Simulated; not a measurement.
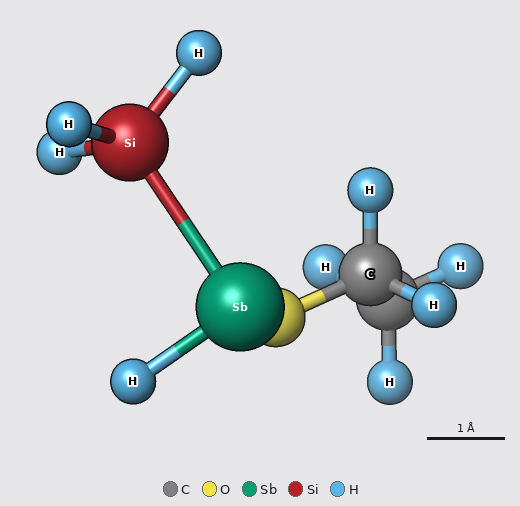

*The structure as given in the input (ball-and-stick view, seen at a tilt). Sticks mark near contacts.*

**Molecular dynamics of C2H9OSbSi (part 1 of 3)**

System: C2H9OSbSi, SMILES CC[O][SbH][SiH3].
Method: UKS revPBE-d3bj/def2-SVP.

The geometry comes from this level: PBE0-D4/def2-TZVP.

### Input
```yaml
crystal:
  periodic: [false, false, false]
  atoms:
    - {symbol: C, position_ang: [-1.474893, 1.320670, 1.559382]}
    - {symbol: C, position_ang: [-0.145140, 1.026819, 0.908320]}
    - {symbol: O, position_ang: [-0.371176, 0.703794, -0.446890]}
    - {symbol: Sb, position_ang: [1.234492, 0.434935, -1.577146]}
    - {symbol: Si, position_ang: [1.243155, -2.142174, -1.301985]}
    - {symbol: H, position_ang: [-1.963978, 2.161342, 1.063280]}
    - {symbol: H, position_ang: [-1.338362, 1.569823, 2.614945]}
    - {symbol: H, position_ang: [-2.132574, 0.451993, 1.489242]}
    - {symbol: H, position_ang: [0.518590, 1.900377, 1.001657]}
    - {symbol: H, position_ang: [0.347999, 0.193622, 1.433203]}
    - {symbol: H, position_ang: [0.285212, 0.286936, -2.992099]}
    - {symbol: H, position_ang: [-0.119364, -2.704300, -1.485871]}
    - {symbol: H, position_ang: [2.171219, -2.746408, -2.297915]}
    - {symbol: H, position_ang: [1.731819, -2.486632, 0.060578]}
basis:
  gaussian: {orbitals: def2-SVP}
magnetization: {spin_polarized: true, initial_magnetization: 0}
hamiltonian: {xc: {name: revPBE}, dispersion: d3bj}
md: {timestep: 2 fs, n_steps: 30, ensemble: nvt_langevin, temperature: 500, initial_velocities: maxwell_boltzmann, friction: 0.01, seed: 864}
```

Launch command:
```bash
dft run in.yaml --threads 4 --pin off --events-out ev --progress --plain --max-ram 11315MiB
```

### Log
```
Functional definition: revPBE
  name "revPBE"
  cite "Zhang & Yang, Phys. Rev. Lett. 80, 890 (1998) doi:10.1103/PhysRevLett.80.890"
  cite "Perdew, Burke & Ernzerhof, Phys. Rev. Lett. 77, 3865 (1996) doi:10.1103/PhysRevLett.77.3865"
  parameter kappa = 1.245
  parameter beta = 0.06672455060314922
  exchange = pbe_x(kappa = kappa, mu = beta*pi^2/3)
  correlation = pbe_c(beta = beta)
1493 factors; their error is unknown
mean field evaluation 1: about -18665.0840 eV, gradient 4.5e1 eV
mean field evaluation 2: about -18554.4743 eV, gradient 1.4e2 eV
mean field evaluation 4: about -18674.8685 eV, gradient 9.9e0 eV
mean field evaluation 8: about -18675.2376 eV, gradient 3.6e-1 eV
mean field evaluation 16: about -18675.1697 eV, gradient 2.2e-4 eV
mean field -18675.16973308 eV, -686.2998292058 hartree, gradient 2.2e-5 eV, S^2 0.000000; 0 other end points of the search recorded, 0 dependent functions left out
the calculation of the forces begins
reference -18675.16978535 eV, -686.2998311269 hartree; 33, 33 occupied and 98, 98 virtual orbitals, 1493 factors
md step     0: t =     0.00 fs  T =   464.3 K  F+E_penalty+E_count = -18675.93776367 eV  E_kin = 0.840190 eV  (31 SCF iters)
these checks for a lower state are left out or cut short: starts, cluster_reference, orbital_swaps, neighbouring_geometries, increment
1493 factors; their error is unknown
mean field -18674.84873255 eV, -686.2880326539 hartree, gradient 2.6e-5 eV, S^2 0.000000; 0 other end points of the search recorded, 0 dependent functions left out
the calculation of the forces begins
reference -18674.84878504 eV, -686.2880345830 hartree; 33, 33 occupied and 98, 98 virtual orbitals, 1493 factors
md step     1: t =     2.00 fs  T =   358.3 K  F+E_penalty+E_count = -18675.61206691 eV  E_kin = 0.648435 eV  (31 SCF iters, 5 dispersion substeps)
[... from here on the SCF iterations and repeated set-up lines of each step are left out, up to the last step ...]
md step     2: t =     4.00 fs  T =   269.1 K  F+E_penalty+E_count = -18675.46113197 eV  E_kin = 0.486895 eV  (32 SCF iters, 5 dispersion substeps)
md step     3: t =     6.00 fs  T =   347.5 K  F+E_penalty+E_count = -18675.59692489 eV  E_kin = 0.628834 eV  (32 SCF iters, 5 dispersion substeps)
md step     4: t =     8.00 fs  T =   346.1 K  F+E_penalty+E_count = -18675.54132038 eV  E_kin = 0.626279 eV  (32 SCF iters, 5 dispersion substeps)
md step     5: t =    10.00 fs  T =   389.8 K  F+E_penalty+E_count = -18675.64496585 eV  E_kin = 0.705392 eV  (32 SCF iters, 5 dispersion substeps)
md step     6: t =    12.00 fs  T =   290.4 K  F+E_penalty+E_count = -18675.41466214 eV  E_kin = 0.525470 eV  (33 SCF iters, 5 dispersion substeps)
md step     7: t =    14.00 fs  T =   251.3 K  F+E_penalty+E_count = -18675.41876628 eV  E_kin = 0.454754 eV  (32 SCF iters, 5 dispersion substeps)
md step     8: t =    16.00 fs  T =   368.7 K  F+E_penalty+E_count = -18675.64466319 eV  E_kin = 0.667182 eV  (32 SCF iters, 5 dispersion substeps)
md step     9: t =    18.00 fs  T =   342.2 K  F+E_penalty+E_count = -18675.58258995 eV  E_kin = 0.619189 eV  (32 SCF iters, 5 dispersion substeps)
md step    10: t =    20.00 fs  T =   331.6 K  F+E_penalty+E_count = -18675.45434489 eV  E_kin = 0.600139 eV  (32 SCF iters, 5 dispersion substeps)
md step    11: t =    22.00 fs  T =   286.8 K  F+E_penalty+E_count = -18675.39923664 eV  E_kin = 0.519006 eV  (32 SCF iters, 5 dispersion substeps)
md step    12: t =    24.00 fs  T =   357.2 K  F+E_penalty+E_count = -18675.53821265 eV  E_kin = 0.646412 eV  (33 SCF iters, 5 dispersion substeps)
md step    13: t =    26.00 fs  T =   352.9 K  F+E_penalty+E_count = -18675.47272042 eV  E_kin = 0.638592 eV  (33 SCF iters, 5 dispersion substeps)
md step    14: t =    28.00 fs  T =   320.5 K  F+E_penalty+E_count = -18675.38104727 eV  E_kin = 0.579955 eV  (33 SCF iters, 5 dispersion substeps)
md step    15: t =    30.00 fs  T =   369.6 K  F+E_penalty+E_count = -18675.45385352 eV  E_kin = 0.668777 eV  (32 SCF iters, 5 dispersion substeps)
md step    16: t =    32.00 fs  T =   434.5 K  F+E_penalty+E_count = -18675.58329815 eV  E_kin = 0.786373 eV  (33 SCF iters, 5 dispersion substeps)
md step    17: t =    34.00 fs  T =   390.0 K  F+E_penalty+E_count = -18675.44298648 eV  E_kin = 0.705673 eV  (33 SCF iters, 5 dispersion substeps)
md step    18: t =    36.00 fs  T =   374.7 K  F+E_penalty+E_count = -18675.38518918 eV  E_kin = 0.678039 eV  (33 SCF iters, 5 dispersion substeps)
md step    19: t =    38.00 fs  T =   338.6 K  F+E_penalty+E_count = -18675.34693905 eV  E_kin = 0.612697 eV  (34 SCF iters, 5 dispersion substeps)
md step    20: t =    40.00 fs  T =   385.2 K  F+E_penalty+E_count = -18675.48917314 eV  E_kin = 0.697086 eV  (33 SCF iters, 5 dispersion substeps)
md step    21: t =    42.00 fs  T =   441.2 K  F+E_penalty+E_count = -18675.60144166 eV  E_kin = 0.798474 eV  (33 SCF iters, 5 dispersion substeps)
md step    22: t =    44.00 fs  T =   438.8 K  F+E_penalty+E_count = -18675.56233193 eV  E_kin = 0.794156 eV  (33 SCF iters, 5 dispersion substeps)
md step    23: t =    46.00 fs  T =   379.7 K  F+E_penalty+E_count = -18675.47725880 eV  E_kin = 0.687129 eV  (33 SCF iters, 5 dispersion substeps)
md step    24: t =    48.00 fs  T =   275.2 K  F+E_penalty+E_count = -18675.30693671 eV  E_kin = 0.498034 eV  (33 SCF iters, 5 dispersion substeps)
md step    25: t =    50.00 fs  T =   303.5 K  F+E_penalty+E_count = -18675.33054881 eV  E_kin = 0.549261 eV  (32 SCF iters, 5 dispersion substeps)
md step    26: t =    52.00 fs  T =   418.8 K  F+E_penalty+E_count = -18675.59583178 eV  E_kin = 0.757835 eV  (32 SCF iters, 5 dispersion substeps)
md step    27: t =    54.00 fs  T =   399.4 K  F+E_penalty+E_count = -18675.64623008 eV  E_kin = 0.722741 eV  (32 SCF iters, 5 dispersion substeps)
md step    28: t =    56.00 fs  T =   362.3 K  F+E_penalty+E_count = -18675.50721766 eV  E_kin = 0.655649 eV  (32 SCF iters, 5 dispersion substeps)
md step    29: t =    58.00 fs  T =   303.0 K  F+E_penalty+E_count = -18675.42707735 eV  E_kin = 0.548327 eV  (32 SCF iters, 5 dispersion substeps)
these checks for a lower state are left out or cut short: starts, cluster_reference, orbital_swaps, neighbouring_geometries, increment
1493 factors; their error is unknown
mean field -18674.82779147 eV, -686.2872630836 hartree, gradient 2.4e-5 eV, S^2 0.000000; 0 other end points of the search recorded, 0 dependent functions left out
the calculation of the forces begins
reference -18674.82784427 eV, -686.2872650241 hartree; 33, 33 occupied and 98, 98 virtual orbitals, 1493 factors
1493 factors; their error is unknown
mean field evaluation 256: about -18669.1882 eV, gradient 3.3e1 eV
mean field -18674.82779147 eV, -686.2872630836 hartree, gradient 2.5e-5 eV, S^2 0.000000; 1 other end points of the search recorded, 0 dependent functions left out
the calculation of the forces begins
reference -18674.82784427 eV, -686.2872650241 hartree; 33, 33 occupied and 98, 98 virtual orbitals, 1493 factors
md step    30: t =    60.00 fs  T =   386.5 K  F+E_penalty+E_count = -18675.57587622 eV  E_kin = 0.699382 eV  (33 SCF iters, 5 dispersion substeps)
```

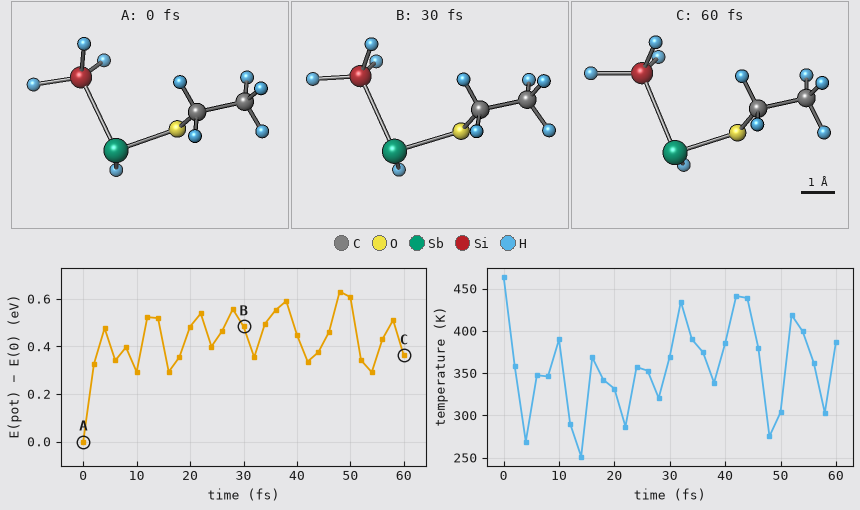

*Frames of the molecular dynamics (ball-and-stick, seen at a tilt) above the curves, on which the letters mark them.*

The trajectory kept here has 31 frames over 60 fs. The temperature starts at 464 K, ranges from 251 to 464 K and averages 375 K over the second half. The potential energy ends 0.362 eV above its first value. After an unweighted best fit of the last frame on the first, the root-mean-square displacement is 0.20 Å.

```
Total energy: -18675.57592902 eV, -686.3147566316 hartree
Atom 0 at    -1.594532     1.054320     1.563787 Å, force    -0.191752     1.492089    -2.999679 eV/Å
Atom 1 at    -0.236397     0.711442     0.944201 Å, force     0.899072    -0.145034     1.338727 eV/Å
Atom 2 at    -0.241014     0.803647    -0.467694 Å, force    -1.153891     0.405843     1.152069 eV/Å
Atom 3 at     1.337447     0.436991    -1.623147 Å, force     0.683431    -0.766224    -0.298980 eV/Å
Atom 4 at     1.010240    -2.268239    -1.574637 Å, force     1.150947     0.509631    -0.695277 eV/Å
Atom 5 at    -1.809238     2.173261     1.247742 Å, force    -0.347471    -1.950335     0.240905 eV/Å
Atom 6 at    -1.551894     1.077715     2.619900 Å, force     0.212402    -0.235776     1.887551 eV/Å
Atom 7 at    -2.316449     0.260988     1.214166 Å, force    -0.097362     0.961769     0.136716 eV/Å
Atom 8 at     0.541249     1.348447     1.491995 Å, force    -0.237253    -0.087178    -0.778314 eV/Å
Atom 9 at     0.006649    -0.314872     1.312465 Å, force     0.142543    -0.254989    -0.306202 eV/Å
Atom 10 at     0.211229     0.503166    -2.907156 Å, force    -0.026003     0.045859    -0.484626 eV/Å
Atom 11 at    -0.279542    -2.748180    -2.079462 Å, force    -0.682120    -0.107067    -0.245707 eV/Å
Atom 12 at     2.121349    -3.011050    -2.369344 Å, force    -0.423957     0.381353     0.358634 eV/Å
Atom 13 at     1.128557    -2.634708    -0.158788 Å, force     0.071413    -0.249940     0.694181 eV/Å
Dipole moment:     0.245207     0.048440     0.063432 e Å
```

### Trajectory as extended XYZ (Å, eV, eV/Å), 31 frames, from step=0 to step=30
```
14
Properties=species:S:1:pos:R:3:forces:R:3 step=0 time_fs=0.0 energy=-18675.93776 temperature=464.3
C    -1.4749    1.3207    1.5594    0.1067  -0.0057   0.0174
C    -0.1451    1.0268    0.9083   -0.1137  -0.0137  -0.0728
O    -0.3712    0.7038   -0.4469   -1.1353   0.0161   0.1557
Sb    1.2345    0.4349   -1.5771    1.2979   0.1839  -0.5307
Si    1.2432   -2.1422   -1.3020   -0.0212   0.0841  -0.0315
H    -1.9640    2.1613    1.0633   -0.2645   0.4269  -0.2567
H    -1.3384    1.5698    2.6149    0.0490   0.1272   0.5339
H    -2.1326    0.4520    1.4892   -0.3498  -0.4394  -0.0406
H     0.5186    1.9004    1.0017    0.3686   0.4565   0.1378
H     0.3480    0.1936    1.4332    0.2772  -0.4032   0.3381
H     0.2852    0.2869   -2.9921   -0.2158  -0.0573  -0.3056
H    -0.1194   -2.7043   -1.4859   -0.3088  -0.1407  -0.0330
H     2.1712   -2.7464   -2.2979    0.2107  -0.1599  -0.2218
H     1.7318   -2.4866    0.0606    0.0990  -0.0747   0.3099
14
Properties=species:S:1:pos:R:3:forces:R:3 step=1 time_fs=2.0 energy=-18675.61207 temperature=358.3
C    -1.4789    1.3185    1.5525    0.5551  -1.9879   3.6648
C    -0.1483    1.0197    0.9307    1.0846   0.2669  -0.3521
O    -0.3703    0.7131   -0.4437   -0.9611   0.0171   0.5353
Sb    1.2367    0.4343   -1.5794    2.0893   0.3647   0.8404
Si    1.2423   -2.1406   -1.3122   -0.2774  -0.7838   0.4977
H    -1.9546    2.1345    1.1355   -1.1783   2.4712  -1.3379
H    -1.3572    1.5431    2.7130   -0.1383  -0.3697  -1.8733
H    -2.1967    0.4661    1.4745    0.3417   0.0142  -0.0251
H     0.5466    1.9289    1.0064   -0.4351  -0.6039   0.2151
H     0.3680    0.1593    1.4514   -0.1899   0.3306  -0.0360
H     0.2837    0.3102   -2.8790   -1.1103  -0.1943  -1.6620
H    -0.1872   -2.7029   -1.4661    0.5731   0.1657  -0.0837
H     2.2211   -2.7844   -2.2957   -0.2732   0.0904   0.1891
H     1.6782   -2.5313    0.1214   -0.0802   0.2186  -0.5723
14
Properties=species:S:1:pos:R:3:forces:R:3 step=2 time_fs=4.0 energy=-18675.46113 temperature=269.1
C    -1.4805    1.3086    1.5567   -1.0210  -0.0920   3.2624
C    -0.1466    1.0120    0.9517    1.3678   0.3880  -0.6947
O    -0.3741    0.7230   -0.4403   -0.6215   0.0141   0.8740
Sb    1.2398    0.4328   -1.5809    2.0879   0.4422   1.1404
Si    1.2404   -2.1410   -1.3221   -0.5042  -1.3007   0.9157
H    -1.9824    2.1994    1.1583    0.1202   0.3730  -0.3338
H    -1.3802    1.5011    2.7477   -0.0774  -0.3504  -2.2521
H    -2.2380    0.4780    1.4661    0.6375   0.1740  -0.1025
H     0.5567    1.9389    1.0297   -0.7079  -0.9975   0.2131
H     0.3825    0.1395    1.4680   -0.4152   0.5962  -0.2102
H     0.2411    0.3241   -2.8280   -1.2837  -0.2185  -1.9340
H    -0.2414   -2.7026   -1.4488    1.1082   0.3256  -0.1593
H     2.2609   -2.8100   -2.2885   -0.5676   0.2298   0.3908
H     1.6316   -2.5648    0.1677   -0.1232   0.4162  -1.1097
14
Properties=species:S:1:pos:R:3:forces:R:3 step=3 time_fs=6.0 energy=-18675.59693 temperature=347.5
C    -1.4838    1.2961    1.5699   -1.9277   1.5872   1.3471
C    -0.1401    1.0048    0.9684    0.2617   0.4291  -1.0736
O    -0.3829    0.7348   -0.4355   -0.1618  -0.0148   0.9861
Sb    1.2435    0.4306   -1.5817    0.8571   0.4135   0.0880
Si    1.2372   -2.1441   -1.3319   -0.6320  -1.3699   1.1278
H    -2.0079    2.2802    1.1715    1.0941  -1.5698   0.3563
H    -1.4156    1.4580    2.7009    0.1332  -0.1197  -0.8828
H    -2.2496    0.4834    1.4513    0.5354   0.1150  -0.2147
H     0.5340    1.9117    1.0673   -0.2257  -0.4258   0.1537
H     0.3747    0.1461    1.4701   -0.1561   0.0566   0.0186
H     0.1456    0.3360   -2.8494   -0.2966  -0.1346  -0.8182
H    -0.2569   -2.7005   -1.4454    1.2008   0.3346  -0.2282
H     2.2797   -2.8175   -2.2707   -0.6023   0.2183   0.3537
H     1.5950   -2.5801    0.1769   -0.0801   0.4801  -1.2138
```

Timing: the run behind this (14 atoms in its input) took 2 min of wall time on 4 threads of AMD EPYC 7R43. The host was shared, so the time is rough. The program was a development build.
